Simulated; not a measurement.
## Selenium (P3_121, 3 atoms a cell): spin-orbit coupling beyond the local functionals

Wanted: gaps of Selenium (P3_121, 3 atoms a cell) with and without spin-orbit coupling, with cost.

Calculated with an electronic-structure code; density functionals with and without spin-orbit coupling, plane waves, PAW.

**The experiments to reproduce.**

- Gap 1.68 eV: quasiparticle gap from dI/dV; STS; 78 K; film (ultrathin trigonal Se film on Te film) (“Selenium / Tellurium Two-Dimensional Structures: from Isovalent Se Dopants in Te to Atomically Thin Se Films”, 2023, arxiv:2307.02723).

- Gap 1.95 ± 0.04 eV: optical gap from Tauc plot, consistent with EQE derivative; UV-vis absorption; film (evaporated film annealed at 200 C for 2 min) (“Ultrathin high band gap solar cells with improved efficiencies from the world’s oldest photovoltaic material”, 2017, pmc:5613033).

Most raw output is cut from this account.

## 1. Starting point

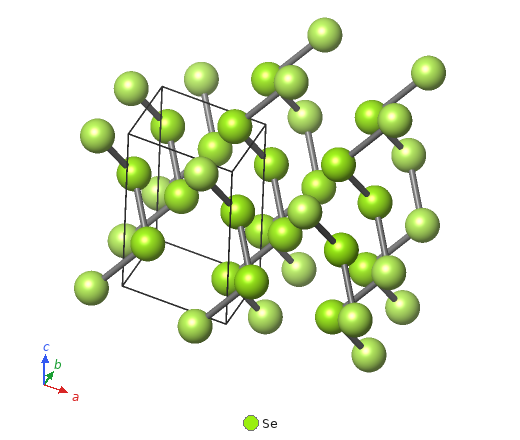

The cell as given, slightly off an axis (selenium green). 2×2×1 cells are drawn. Some periodic images of atoms are drawn too.

The cell and positions come from the Crystallography Open Database and are kept as given unless a step says otherwise.

## 2. HSE06, 6×6×2 mesh

This step: DFT, HSE06, plane waves, PAW; PAW set soft_1.

The input, input.yaml:

```yaml
crystal:
  lattice:
    - [4.3662, 0.0, 0.0]
    - [-2.1831, 3.781240118, 0.0]
    - [0.0, 0.0, 4.9536]
  atoms:
    - { symbol: Se, position: [0.2254, 0.0, 0.3333333333] }
    - { symbol: Se, position: [0.0, 0.2254, 0.6666666667] }
    - { symbol: Se, position: [0.7746, 0.7746, 0.0] }
kpoints:
  mp_grid: { grid: [6, 6, 2] }
  band_path:
    path:
      - [0.0, 0.0, 0.0]
      - [0.5, 0.0, 0.0]
      - [0.33333333, 0.33333333, 0.0]
      - [0.0, 0.0, 0.5]
      - [0.5, 0.0, 0.5]
      - [0.33333333, 0.33333333, 0.5]
      - [0.349999997, 0.299999997, 0.5]
    npoints: 1
hamiltonian:
  xc: hse06
  pseudopotentials: { kind: paw, paw: { folder: soft_1 } }
scf:
  occupations: { method: fixed }
  n_extra_bands: 5
output:
  eigenvalues: true
```

Run with:

```sh
> dft run input.yaml --threads 3 --pin off --max-ram 92160MiB --backend cuda --events-out ev --progress --plain --runs-dir out --devices 1 --max-vram 13GiB
```

It took 25 s on 1 × NVIDIA H100 80GB HBM3 (shared by 6 runs) with 3 threads of AMD EPYC 7R13 (Zen 3), shared host; peak memory 1.2 GiB.

This step gave:

| Item | Value |
| --- | --- |
| gap | 1.788 eV |
| valence top at | L |
| conduction bottom at | H |
| least direct gap | 2.017 eV |
| exact-exchange fraction | 0.25 |

The gap is indirect, with the least direct gap 0.23 eV higher.

## 3. HSE06+SOC, 6×6×2 mesh

The many-body steps leave out spin-orbit coupling, so its effect is taken from a two-component run, with twice the bands.

This step: DFT, HSE06 with spin-orbit coupling, plane waves, PAW; PAW set soft_1.

Edit input.yaml of step 2 so:

```diff
@@ -23,6 +23,9 @@
   xc: hse06
-  pseudopotentials: { kind: paw, paw: { folder: soft_1 } }
+  pseudopotentials: { kind: paw_fr, paw: { folder: soft_1 } }
 scf:
   occupations: { method: fixed }
-  n_extra_bands: 5
+  n_extra_bands: 10
+magnetization:
+  noncollinear: true
+  spin_orbit: true
 output:
```

It took 80 s on 1 × NVIDIA H100 80GB HBM3 (shared by 6 runs) with 3 threads; peak memory 1.9 GiB; 2.5 min of CPU time.

This step gave:

```yaml
gap: 1.767 eV
valence_top_at: L
conduction_bottom_at: H
least_direct_gap: 1.926 eV
exact_exchange_fraction: 0.25
```

The gap stands −0.02 eV against HSE06.

## 4. Together

Times are wall times on 1 × NVIDIA H100 80GB HBM3 (shared by 6 runs) with 3 threads of AMD EPYC 7R13 (Zen 3), shared host, good to a factor of about two.

```
level  gap (eV)  with coupling (eV)  change (eV)  time  with coupling
HSE06      1.79                1.77        −0.02  25 s           80 s
```

## 5. Summary of results

| Property | Result |
| --- | --- |
| HSE06 | 1.79 eV |
| HSE06+SOC | 1.77 eV |

What this shows: Spin-orbit coupling changes the gap by −0.02 eV and the least direct gap by −0.09 eV. Against experiment, by HSE06+SOC: the gap of 1.77 eV lies +0.09 eV from the measured 1.68 eV (electronic, 78 K, 2023); the gap of 1.77 eV lies −0.18 eV from the measured 1.95 ± 0.04 eV (optical, 2017). An exciton line or allowed optical edge lies below the quasiparticle gap by the binding energy; a forbidden edge can push the onset above it. The lattice is static and excitons are left out.

[Paths, hosts, dates, memory and timing lines, banners, echoed tables and standing remarks are left out of the program output.]

[Logs are printed without paths, hosts, clocks, repeated set-up lines and the standing remarks that a program may print on its own settings, such as how far it seeks lower states.]

[Runs of the session that timed out or met a known fault of the program may be left out.]

[Cells called generated may have been cut or substituted from an entry of the Crystallography Open Database or the Materials Project.]

[Hosts, paths, dates, database ids (printed as entryN), source tags and the programs' standing remarks are cut or masked in the printed files.]
